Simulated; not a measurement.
# Atoms in Ag₃SI

Ag₃SI, trigonal, space group R3m (No. 160); a = 6.852 Å and c = 8.246 Å. The picture shows the structure after relaxing cell and atoms with PBEsol.

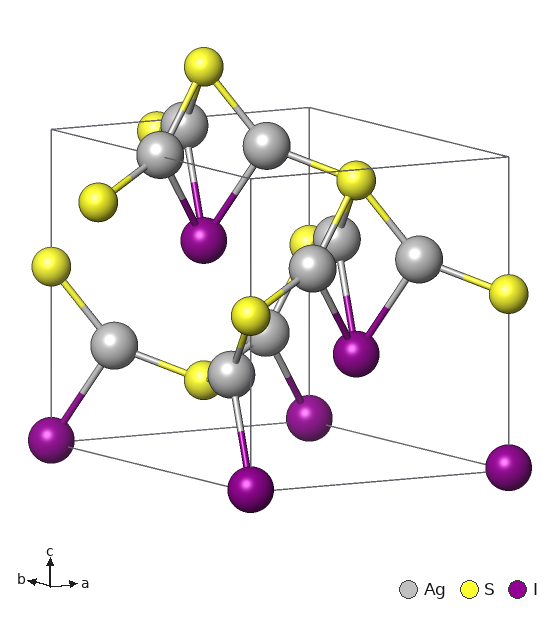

The frame is the conventional cell. Atoms beyond the cell are drawn where they complete the neighbours of those inside.

Each Ag has two S and one I neighbours, two at 2.45–2.57 Å and one at 3.06 Å. Each S is bound to six Ag. Each I is bound to three Ag. The bonds link all atoms into one three-dimensional net.

The conventional cell holds 3 formula units in 335.3 Å³, which makes a density of 7.17 g/cm³.

The run (cell relaxation, PBEsol, Ag3SI, 5 atoms, k-mesh 9×9×9, cutoff 420 eV) took 26 s on 4 threads of Arm Neoverse V2, shared host.
